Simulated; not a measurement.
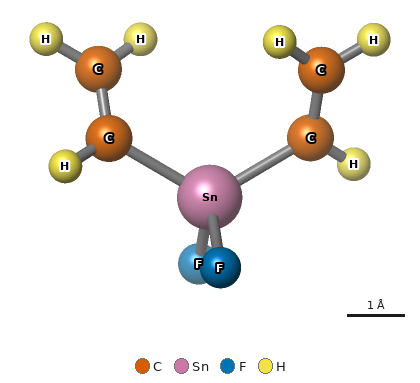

Figure 1. The structure (ball-and-stick view, seen at a tilt). Sticks mark near contacts. Bond lengths as drawn: C–C 1.33 Å, C–H 1.09 Å, C–Sn 2.10 Å and F–Sn 1.92 Å.

## C₄H₆F₂Sn: single-point calculation

System: C₄H₆F₂Sn, SMILES C=[CH][Sn]([F])([F])[CH]=C.
Method: RKS PBE0-D4/def2-SVP.

The geometry comes from this level: PBE0-D4/def2-TZVP.

**The input**
```yaml
crystal:
  periodic: [false, false, false]
  atoms:
    - {symbol: C, position_ang: [1.683195, 0.036100, 1.461528]}
    - {symbol: C, position_ang: [1.128184, 1.114594, 0.922338]}
    - {symbol: Sn, position_ang: [-0.094831, 0.995626, -0.785493]}
    - {symbol: F, position_ang: [-1.294894, 2.488475, -0.710500]}
    - {symbol: F, position_ang: [0.917004, 1.408553, -2.360309]}
    - {symbol: C, position_ang: [-1.154597, -0.775581, -1.193133]}
    - {symbol: C, position_ang: [-1.530849, -1.604206, -0.226850]}
    - {symbol: H, position_ang: [2.314546, 0.103613, 2.343940]}
    - {symbol: H, position_ang: [1.547379, -0.961589, 1.053464]}
    - {symbol: H, position_ang: [1.290116, 2.094576, 1.361419]}
    - {symbol: H, position_ang: [-1.382594, -1.000864, -2.230749]}
    - {symbol: H, position_ang: [-2.078278, -2.517973, -0.444045]}
    - {symbol: H, position_ang: [-1.323979, -1.416123, 0.822990]}
basis:
  gaussian: {orbitals: def2-SVP}
hamiltonian: {xc: pbe0, dispersion: d4}
output: {orbitals: {seedname: orbitals}}
```

Launch command:
```bash
dft run in.yaml --threads 4 --pin off --events-out ev --progress --plain --max-ram 11315MiB
```

**Log**
```
Functional definition: PBE0
  name "PBE0"
  cite "Adamo & Barone, J. Chem. Phys. 110, 6158 (1999) doi:10.1063/1.478522"
  cite "Perdew, Burke & Ernzerhof, Phys. Rev. Lett. 77, 3865 (1996) doi:10.1103/PhysRevLett.77.3865"
  parent pbe
  parameter a = 0.25
  parameter kappa = 0.804
  parameter beta = 0.06672455060314922
  exchange = (1 - a)*pbe_x(kappa = kappa, mu = beta*pi^2/3) + a*exact_x
  correlation = pbe_c(beta = beta)
1630 factors; their error is unknown
mean field evaluation 1: about -15482.7942 eV, gradient 6.8e1 eV
mean field evaluation 2: about -15476.7482 eV, gradient 9.1e1 eV
mean field evaluation 4: about -15492.9374 eV, gradient 3.2e0 eV
mean field evaluation 8: about -15492.9566 eV, gradient 3.5e-2 eV
mean field evaluation 16: about -15493.0214 eV, gradient 1.9e-5 eV
mean field -15493.02142613 eV, -569.3580358633 hartree, gradient 1.9e-5 eV, S^2 0.000000; 0 other end points of the search recorded, 0 dependent functions left out
reference -15493.02146141 eV, -569.3580371597 hartree; 35, 35 occupied and 105, 105 virtual orbitals, 1630 factors
Total energy: -15493.28849353 eV, -569.3678504092 hartree
```

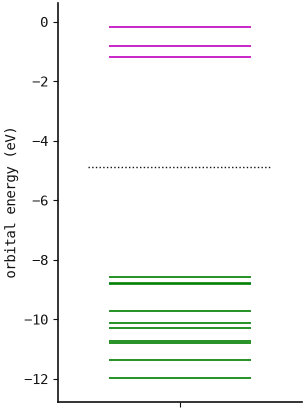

Figure 2. Orbital energies near the frontier; the dotted line parts filled from empty levels, and levels within 0.02 eV of each other stand side by side. Highest filled −8.59 eV, lowest empty −1.20 eV, 7.39 eV apart.

**Results in brief**

```csv
quantity,value
outcome,converged
total energy,−15493.2885 eV
mean-field energy,−15493.0215 eV
dispersion energy,−0.2670 eV
SCF solution under orbital rotations,stable
HOMO,−8.59 eV
LUMO,−1.20 eV
hardware,"4 threads of AMD EPYC, 31 GiB of memory available, shared host"
wall time,3.5 s (CPU time 13 s)
peak memory,0.42 GiB
```
